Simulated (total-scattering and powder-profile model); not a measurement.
# Lines and peaks in the powder pattern of Ni₃Mo₂Si

Ni₃Mo₂Si in the hexagonal space group P6₃/mmc; a = 4.726 Å and c = 7.469 Å (computed by DFT). The scan is simulated, not measured: kinematic lines for Co Kα₁ and Kα₂ radiation, an instrument's peak width, crystallites of 40 nm and a microstrain of 0.02 %, a background and counting noise; each point is the mean of 11 steps.

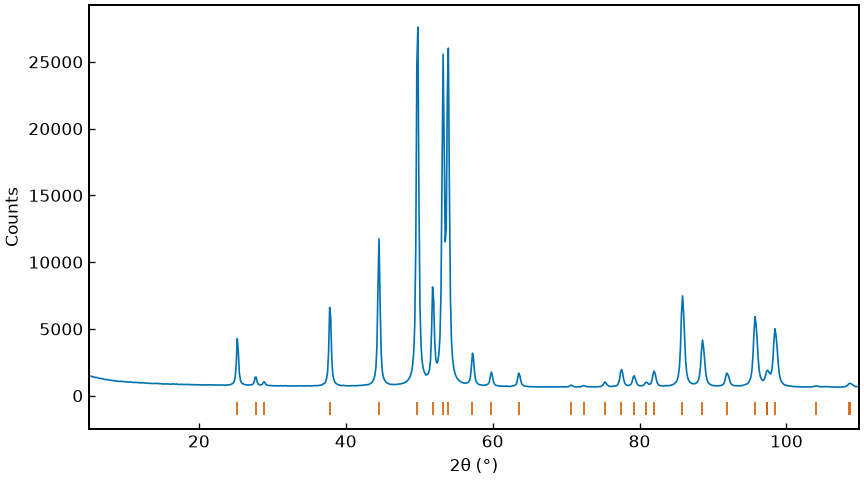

The ticks mark the lines that reach 0.4 % of the strongest; all 19 that reach 3 % of the strongest form maxima of their own. The highest peak, at 49.76°, is (103) with d = 2.127 Å. Kα₂ sets a second peak of half the height beside each line, 0.28° higher for (220) at 98.4°, where a line is 0.46° wide, so that the two merge.
